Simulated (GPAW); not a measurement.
**Cost against accuracy in the optics of Al2O3 (Corundum)**

Aim: to see which settings the spectrum of Al2O3 (Corundum) depends on, and what each costs.

Main program and level: GPAW 26.7.0; DFT, PBE, plane-wave PAW (GPAW data sets), scalar-relativistic, RPA, optical limit.

### Step 1. Starting point

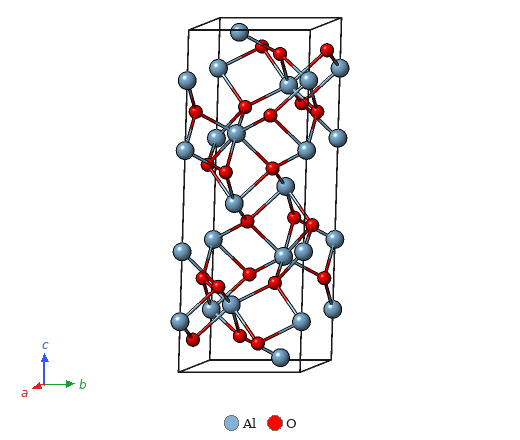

The starting structure, seen slightly off an axis (aluminium light blue, oxygen red). This picture shows the conventional cell, with its axes. Some periodic images of atoms are drawn too.

### Step 2. Ground state

The self-consistent density comes first; it also tells whether there is a gap, which decides the occupations and the need for a Drude term.

This step: DFT, PBE, plane-wave PAW (GPAW data sets), scalar-relativistic, ground state (GPAW 26.7.0).

The input, gs.py:

```python
from ase import Atoms
from ase.dft.bandgap import bandgap
from gpaw import GPAW, PW, FermiDirac

atoms = Atoms(['Al', 'Al', 'Al', 'Al', 'O', 'O', 'O', 'O', 'O', 'O'],
              cell=[[2.380250000000, 1.374237978200, 4.331866666700],
                    [-2.380250000000, 1.374237978200, 4.331866666700],
                    [0.000000000000, -2.748475956500, 4.331866666700]],
              scaled_positions=[[0.852160000000, 0.852160000000, 0.852160000000],
                                [0.647840000000, 0.647840000000, 0.647840000000],
                                [0.147840000000, 0.147840000000, 0.147840000000],
                                [0.352160000000, 0.352160000000, 0.352160000000],
                                [0.056680000000, 0.750000000000, 0.443320000000],
                                [0.750000000000, 0.443320000000, 0.056680000000],
                                [0.443320000000, 0.056680000000, 0.750000000000],
                                [0.943320000000, 0.250000000000, 0.556680000000],
                                [0.250000000000, 0.556680000000, 0.943320000000],
                                [0.556680000000, 0.943320000000, 0.250000000000]],
              pbc=[True, True, True])
atoms.calc = GPAW(mode=PW(550), xc='PBE', kpts={'size': (6, 6, 6), 'gamma': True},
                  occupations=FermiDirac(0.05), maxiter=150, txt='gs.txt')
print('energy (eV)', atoms.get_potential_energy())
print('Fermi level (eV)', atoms.calc.get_fermi_level())
print('valence electrons', atoms.calc.get_number_of_electrons())
print('gap (eV)', bandgap(atoms.calc, output=None)[0])
print('direct gap (eV)', bandgap(atoms.calc, direct=True, output=None)[0])
atoms.calc.write('gs.gpw')
```

The run is started by

```bash
OMP_NUM_THREADS=1 python gs.py
```

Numbers of over 12 decimals in the logs are rounded to 6 here.

The program printed:

```text
__  _  _
 | _ |_)|_||  |
 |__||  | ||/\| - 26.7.0

Versions:
  Python: 3.12.14
  ASE:    3.29.0
  Numpy:  2.5.5
  Scipy:  1.18.1
  Libxc:  7.0.0

Input parameters:
  mode=PW(ecut=550.0),
  kpts=MonkhorstPack(size=(6, 6, 6), gamma=True),
  maxiter=150,
  occupations=Occupations(name='fermi-dirac', width=0.05, fixmagmom=False),
  xc=XC(name='PBE')

Diagonalizing LCAO Hamiltonian
Converting LCAO to pw mode

            Al
[...]
|         16 |         4.832 |     2.000 |
|         17 |         4.961 |     2.000 |
[...]
|         31 |        18.699 |     0.000 |
|         32 |        19.835 |     0.000 |

Gap: 6.210 eV
Transition (v -> c):
  (s=0, k=0, n=23, [0.00, 0.00, 0.00]) -> (s=0, k=0, n=24, [0.00, 0.00, 0.00])
No difference between direct/indirect transitions

--- standard output ---
energy (eV) -74.486172
Fermi level (eV) 7.651600
valence electrons 48.0
gap (eV) 6.210253
direct gap (eV) 6.210253
[key lines of the parts left out:]
Converged in 8 steps
Free energy:     -74.486172
dipole moment: (-0.000000, -0.000000, -0.000004)  # |e|*Ang
```

Run time: 61 s. Hardware: 1 thread of Arm Neoverse V2, shared host; peak memory 0.24 GiB.

This step gave:

| Item | Value |
| --- | --- |
| energy | -74.4862 eV |
| Fermi energy | 7.652 eV |
| gap on the k-mesh | 6.210 eV |
| direct gap on the mesh | 6.210 eV |
| electrons | 48 |

There is a gap, 6.21 eV on this mesh (points off the mesh can give less), so no carriers' term is needed.

### Step 3. Bands for the response

The response needs many more empty bands than the density does.

This step: DFT, PBE, plane-wave PAW (GPAW data sets), scalar-relativistic, bands at fixed density (GPAW 26.7.0).

The input, nscf.py:

```python
from ase.dft.bandgap import bandgap
from gpaw import GPAW, FermiDirac

calc = GPAW('gs.gpw').fixed_density(kpts={'size': (7, 7, 7), 'gamma': True}, nbands=63, convergence={'bands': 57},
                                    occupations=FermiDirac(0.001), txt='nscf.txt')
print('gap (eV)', bandgap(calc, output=None)[0])
print('direct gap (eV)', bandgap(calc, direct=True, output=None)[0])
print('top band over the Fermi level (eV)', min(calc.get_eigenvalues(kpt=k)[56] for k in range(len(calc.get_ibz_k_points()))) - calc.get_fermi_level())
calc.write('full.gpw', mode='all')
```

The run is started by

```bash
OMP_NUM_THREADS=1 python nscf.py
```

The program printed:

```text
Diagonalizing LCAO Hamiltonian
Converting LCAO to pw mode
convergence criteria:
- Maximum integral of absolute [eigenst]ate change: 4e-08 eV^2 / valence electron
maximum number of iterations: 150

SCF iterations
|iter     |      energy | eigst |  dens |
|iter:   1||             | +2.94 |       |
|iter:   2||             | +1.76 |       |
|iter:   3||             | +0.64 |       |
[...]
|iter:  11||             | -6.41 |       |
|iter:  12||             | -7.07 |       |
|iter:  13||             | -7.50c|       |
SCF steps: 13
  __  _  _
 | _ |_)|_||  |
 |__||  | ||/\| - 26.7.0

Versions:
  Python: 3.12.14
  ASE:    3.29.0
  Numpy:  2.5.5
  Scipy:  1.18.1
  Libxc:  7.0.0

Input parameters:
  mode=PW(ecut=550.0),
  convergence={'bands': 57},
  gpts=array([28, 28, 28]),
  kpts=MonkhorstPack(size=(7, 7, 7), gamma=True),
  maxiter=150,
  nbands=63,
  occupations=Occupations(name='fermi-dirac', width=0.001, fixmagmom=False),
  parallel={},
  xc=XC(name='PBE')

--- standard output ---
gap (eV) 6.210253
direct gap (eV) 6.210253
top band over the Fermi level (eV) 22.763651
```

It took 3.8 min on 1 thread; peak memory 0.39 GiB.

### Step 4. Dielectric function, RPA

Local fields let the induced charge screen the field inside the cell, which as a rule lowers ε, most along directions where the density is uneven.

This step: DFT, PBE, plane-wave PAW (GPAW data sets), scalar-relativistic, RPA, optical limit (GPAW 26.7.0).

The input, df.py:

```python
from gpaw.response.df import DielectricFunction

df = DielectricFunction('full.gpw', frequencies={'type': 'nonlinear', 'domega0': 0.03, 'omega2': 8},
                        ecut=50,
                        eta=0.12,
                        nbands=57,
                        txt='df.txt')
for direction in ['x', 'z']:
    df.get_dielectric_function(xc='RPA', direction=direction, filename=f'df_{direction}.csv')
```

The run is started by

```bash
OMP_NUM_THREADS=1 python df.py
```

The program printed:

```text
Using integrator: PointIntegrator
NonLinearFrequencyDescriptor(from 0.000 to 46.201 eV, 455 points)
Nonperiodic BCs:  [False False False]
Using integrator: PointIntegrator
NonLinearFrequencyDescriptor(from 0.000 to 46.201 eV, 455 points)
Nonperiodic BCs:  [False False False]

Calculating chi0 body with:
    Ground state adapter containing:
    Number of spins: 1
    Number of kpoints: 343
    Number of irreducible kpoints: 60
    Number of completely occupied states: 24
    Number of partially occupied states: 24

    Linear response parametrization:
    q_c: [0.0, 0.0, 0.0]
[...]
Calculating chi0 optical extensions with:
    Ground state adapter containing:
    Number of spins: 1
    Number of kpoints: 343
    Number of irreducible kpoints: 60
    Number of completely occupied states: 24
    Number of partially occupied states: 24

    Linear response parametrization:
    Number of frequency points: 455
    Planewave cutoff: 50.0
    Number of bands: 57
    Number of planewaves: 65
    Broadening (eta): 0.12
Integrating chi0 head and wings.

Symmetries of q_c:
    Direct symmetries (Uq -> q): 6
    Indirect symmetries (TUq -> q): 0
In total 6 allowed symmetries.

60 groups of equivalent kpoints. 82.507289% reduction.

Integral kind: spectral function wings
```

Run time: 43 s. Hardware: 1 thread; peak memory 0.3 GiB.

Read-outs, printed or worked out from the files:

| Item | Value |
| --- | --- |
| electronic dielectric constant ε∞, mean over x, y and z (by symmetry where fewer were run) | 3.055 |

The Im ε has structure finer than the step of the table below, so its rows give means over 1 eV, whole bins alone (the curve runs from 0 to 14.0 eV). Peaks (eV: height): E ∥ x 8.6: 1.70, 11.3: 5.10; E ∥ z 7.8: 1.60, 11.1: 4.62.

Sum at mesh points, not converged in k; values under the direct gap are tails of Lorentzian lines. Im ε against photon energy; means over each step:

```tsv
photon energy (eV)	E ∥ x	E ∥ z
1	0.00339	0.00330
2	0.00718	0.00701
3	0.0120	0.0117
4	0.0191	0.0187
5	0.0327	0.0323
6	0.126	0.126
7	0.623	0.627
8	0.965	0.932
9	1.50	1.41
10	2.82	2.91
11	4.65	4.31
12	4.43	3.55
13	3.49	3.26
```

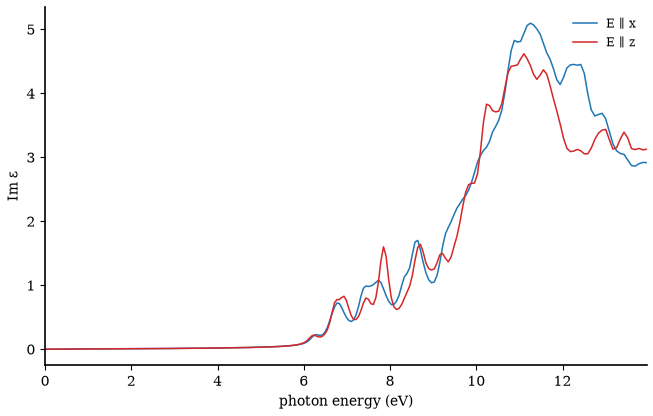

Im ε against photon energy.

### Step 5. Scissors of 0.25 eV

The gap is opened by hand; the transitions move up and the static response falls.

Edit df.py of step 4 so:

```diff
@@ -6,2 +6,3 @@
                         nbands=57,
+                        eshift=0.25,
                         txt='df.txt')
```

The run is started by

```bash
OMP_NUM_THREADS=1 python df.py
```

The program printed:

```text
Using integrator: PointIntegrator
NonLinearFrequencyDescriptor(from 0.000 to 46.201 eV, 455 points)
Nonperiodic BCs:  [False False False]
Using integrator: PointIntegrator
NonLinearFrequencyDescriptor(from 0.000 to 46.201 eV, 455 points)
Nonperiodic BCs:  [False False False]

Calculating chi0 body with:
    Ground state adapter containing:
    Number of spins: 1
    Number of kpoints: 343
    Number of irreducible kpoints: 60
    Number of completely occupied states: 24
    Number of partially occupied states: 24

    Linear response parametrization:
    q_c: [0.0, 0.0, 0.0]
[...]
Calculating chi0 optical extensions with:
    Ground state adapter containing:
    Number of spins: 1
    Number of kpoints: 343
    Number of irreducible kpoints: 60
    Number of completely occupied states: 24
    Number of partially occupied states: 24

    Linear response parametrization:
    Number of frequency points: 455
    Planewave cutoff: 50.0
    Number of bands: 57
    Number of planewaves: 65
    Broadening (eta): 0.12
Integrating chi0 head and wings.

Symmetries of q_c:
    Direct symmetries (Uq -> q): 6
    Indirect symmetries (TUq -> q): 0
In total 6 allowed symmetries.

60 groups of equivalent kpoints. 82.507289% reduction.

Integral kind: spectral function wings
```

Wall time 42 s (1 thread); peak memory 0.3 GiB.

Read-outs, printed or worked out from the files:

- electronic dielectric constant ε∞, mean over x, y and z (by symmetry where fewer were run): 3.016

The runs together, line E ∥ x. Im ε, E ∥ x against photon energy; read off at these points:

```tsv
photon energy (eV)	base run	scissors of 0.25 eV
0.00	0	0
0.50	0.00166	0.00155
1.00	0.00337	0.00314
1.50	0.00518	0.00482
2.00	0.00714	0.00664
2.50	0.00935	0.00866
3.00	0.0119	0.0110
3.50	0.0150	0.0137
4.00	0.0189	0.0171
4.50	0.0241	0.0216
5.00	0.0317	0.0277
5.50	0.0454	0.0376
6.00	0.0926	0.0592
6.50	0.278	0.223
7.00	0.487	0.693
7.50	0.981	0.622
8.00	0.721	1.05
8.50	1.43	0.948
8.64	1.70	1.18
9.00	1.05	1.41
9.50	2.13	1.70
10.00	2.86	2.41
10.50	3.55	3.17
11.00	4.81	4.43
11.25	5.09	4.79
11.50	4.89	5.10
12.00	4.22	4.46
12.50	4.32	4.46
13.00	3.60	3.65
13.50	2.97	3.11
```

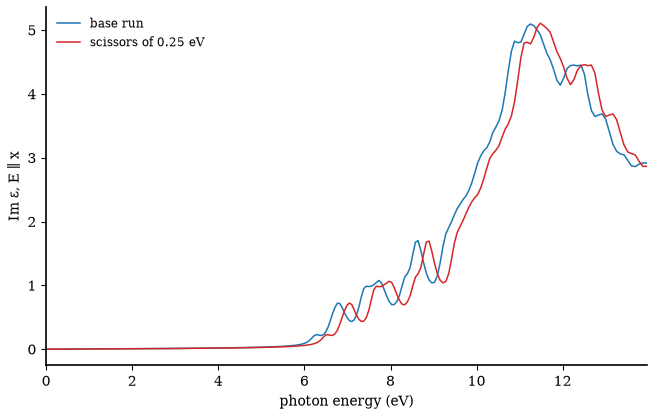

Im ε, E ∥ x against photon energy.

ε∞ goes from 3.06 to 3.02, at about the same cost with the bands' step included (this step alone took 42 s, against 43 s).

The most distinct maxima of the Im ε, E ∥ x (base run) lie at 8.64 and 11.25 eV, the highest at 11.3 eV. 

### Step 6. Scissors of 0.5 eV

Edit df.py of step 5 so:

```diff
@@ -6,3 +6,3 @@
                         nbands=57,
-                        eshift=0.25,
+                        eshift=0.5,
                         txt='df.txt')
```

The run is started by

```bash
OMP_NUM_THREADS=1 python df.py
```

The program printed:

```text
Using integrator: PointIntegrator
NonLinearFrequencyDescriptor(from 0.000 to 46.201 eV, 455 points)
Nonperiodic BCs:  [False False False]
Using integrator: PointIntegrator
NonLinearFrequencyDescriptor(from 0.000 to 46.201 eV, 455 points)
Nonperiodic BCs:  [False False False]

Calculating chi0 body with:
    Ground state adapter containing:
    Number of spins: 1
    Number of kpoints: 343
    Number of irreducible kpoints: 60
    Number of completely occupied states: 24
    Number of partially occupied states: 24

    Linear response parametrization:
    q_c: [0.0, 0.0, 0.0]
[...]
Calculating chi0 optical extensions with:
    Ground state adapter containing:
    Number of spins: 1
    Number of kpoints: 343
    Number of irreducible kpoints: 60
    Number of completely occupied states: 24
    Number of partially occupied states: 24

    Linear response parametrization:
    Number of frequency points: 455
    Planewave cutoff: 50.0
    Number of bands: 57
    Number of planewaves: 65
    Broadening (eta): 0.12
Integrating chi0 head and wings.

Symmetries of q_c:
    Direct symmetries (Uq -> q): 6
    Indirect symmetries (TUq -> q): 0
In total 6 allowed symmetries.

60 groups of equivalent kpoints. 82.507289% reduction.

Integral kind: spectral function wings
```

Wall time 42 s (1 thread); peak memory 0.31 GiB.

Read-outs, printed or worked out from the files:

* electronic dielectric constant ε∞, mean over x, y and z (by symmetry where fewer were run): 2.979

The Im ε, E ∥ x has structure finer than the step of the table below, so its rows give means over 1 eV, whole bins alone (the curve runs from 0 to 14.0 eV). Peaks (eV: height): base run 8.6: 1.70, 11.3: 5.10; scissors of 0.5 eV 9.1: 1.68, 11.7: 5.10.

The runs together, line E ∥ x. Im ε, E ∥ x against photon energy; means over each step:

```tsv
photon energy (eV)	base run	scissors of 0.5 eV
1	0.00339	0.00295
2	0.00718	0.00621
3	0.0120	0.0102
4	0.0191	0.0158
5	0.0327	0.0250
6	0.126	0.0503
7	0.623	0.377
8	0.965	0.820
9	1.50	1.17
10	2.82	2.03
11	4.65	3.76
12	4.43	4.73
13	3.49	4.09
```

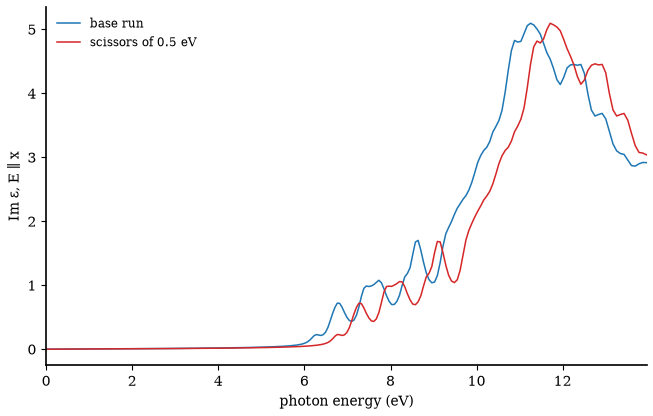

Im ε, E ∥ x, plotted against photon energy.

ε∞ goes from 3.06 to 2.98, at about the same cost with the bands' step included (this step alone took 42 s, against 43 s).

### Step 7. Scissors of 0.75 eV

A scissors shift moves all empty bands up rigidly, as a cheap stand-in for the quasiparticle correction.

Edit df.py of step 6 so:

```diff
@@ -6,3 +6,3 @@
                         nbands=57,
-                        eshift=0.5,
+                        eshift=0.75,
                         txt='df.txt')
```

The run is started by

```bash
OMP_NUM_THREADS=1 python df.py
```

The program printed:

```text
Using integrator: PointIntegrator
NonLinearFrequencyDescriptor(from 0.000 to 46.201 eV, 455 points)
Nonperiodic BCs:  [False False False]
Using integrator: PointIntegrator
NonLinearFrequencyDescriptor(from 0.000 to 46.201 eV, 455 points)
Nonperiodic BCs:  [False False False]

Calculating chi0 body with:
    Ground state adapter containing:
    Number of spins: 1
    Number of kpoints: 343
    Number of irreducible kpoints: 60
    Number of completely occupied states: 24
    Number of partially occupied states: 24

    Linear response parametrization:
    q_c: [0.0, 0.0, 0.0]
[...]
Calculating chi0 optical extensions with:
    Ground state adapter containing:
    Number of spins: 1
    Number of kpoints: 343
    Number of irreducible kpoints: 60
    Number of completely occupied states: 24
    Number of partially occupied states: 24

    Linear response parametrization:
    Number of frequency points: 455
    Planewave cutoff: 50.0
    Number of bands: 57
    Number of planewaves: 65
    Broadening (eta): 0.12
Integrating chi0 head and wings.

Symmetries of q_c:
    Direct symmetries (Uq -> q): 6
    Indirect symmetries (TUq -> q): 0
In total 6 allowed symmetries.

60 groups of equivalent kpoints. 82.507289% reduction.

Integral kind: spectral function wings
```

Elapsed: 43 s, on 1 thread; peak memory 0.3 GiB.

This step gave:

| Property | Result |
| --- | --- |
| electronic dielectric constant ε∞, mean over x, y and z (by symmetry where fewer were run) | 2.944 |

The runs together, line E ∥ x. The Im ε, E ∥ x by photon energy; read off at these points:

```tsv
photon energy (eV)	base run	scissors of 0.75 eV
0.00	0	0
0.50	0.00166	0.00136
1.00	0.00337	0.00275
1.50	0.00518	0.00421
2.00	0.00714	0.00577
2.50	0.00935	0.00749
3.00	0.0119	0.00943
3.50	0.0150	0.0117
4.00	0.0189	0.0144
4.50	0.0241	0.0177
5.00	0.0317	0.0221
5.50	0.0454	0.0282
6.00	0.0926	0.0380
6.50	0.278	0.0595
7.00	0.487	0.220
7.50	0.981	0.697
8.00	0.721	0.628
8.50	1.43	1.06
8.64	1.70	0.870
9.00	1.05	0.947
9.50	2.13	1.42
10.00	2.86	1.70
10.50	3.55	2.40
11.00	4.81	3.17
11.25	5.09	3.55
11.50	4.89	4.42
12.00	4.22	5.08
12.50	4.32	4.46
13.00	3.60	4.46
13.50	2.97	3.66
```

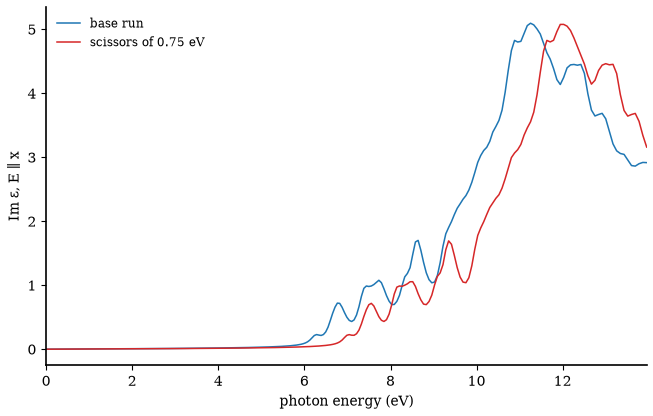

Im ε, E ∥ x, plotted against photon energy.

ε∞ goes from 3.06 to 2.94, at about the same cost with the bands' step included (this step alone took 43 s, against 43 s).

### Step 8. Scissors of 1 eV

Edit df.py of step 7 so:

```diff
@@ -6,3 +6,3 @@
                         nbands=57,
-                        eshift=0.75,
+                        eshift=1,
                         txt='df.txt')
```

The run is started by

```bash
OMP_NUM_THREADS=1 python df.py
```

The program printed:

```text
Using integrator: PointIntegrator
NonLinearFrequencyDescriptor(from 0.000 to 46.201 eV, 455 points)
Nonperiodic BCs:  [False False False]
Using integrator: PointIntegrator
NonLinearFrequencyDescriptor(from 0.000 to 46.201 eV, 455 points)
Nonperiodic BCs:  [False False False]

Calculating chi0 body with:
    Ground state adapter containing:
    Number of spins: 1
    Number of kpoints: 343
    Number of irreducible kpoints: 60
    Number of completely occupied states: 24
    Number of partially occupied states: 24

    Linear response parametrization:
    q_c: [0.0, 0.0, 0.0]
[...]
Calculating chi0 optical extensions with:
    Ground state adapter containing:
    Number of spins: 1
    Number of kpoints: 343
    Number of irreducible kpoints: 60
    Number of completely occupied states: 24
    Number of partially occupied states: 24

    Linear response parametrization:
    Number of frequency points: 455
    Planewave cutoff: 50.0
    Number of bands: 57
    Number of planewaves: 65
    Broadening (eta): 0.12
Integrating chi0 head and wings.

Symmetries of q_c:
    Direct symmetries (Uq -> q): 6
    Indirect symmetries (TUq -> q): 0
In total 6 allowed symmetries.

60 groups of equivalent kpoints. 82.507289% reduction.

Integral kind: spectral function wings
```

It took 42 s on 1 thread; peak memory 0.31 GiB.

Numbers from this step:

| Item | Value |
| --- | --- |
| electronic dielectric constant ε∞, mean over x, y and z (by symmetry where fewer were run) | 2.910 |

[end of part 1 of 2]

[Machine, clock and banner lines and Python warnings are left out of the logs.]

[Logs are printed without paths, hosts, clocks, repeated set-up lines and the standing remarks that a program may print on its own settings, such as how far it seeks lower states.]

[Hosts, paths, dates, database ids (printed as entryN), source tags and the programs' standing remarks are cut or masked in the printed files.]
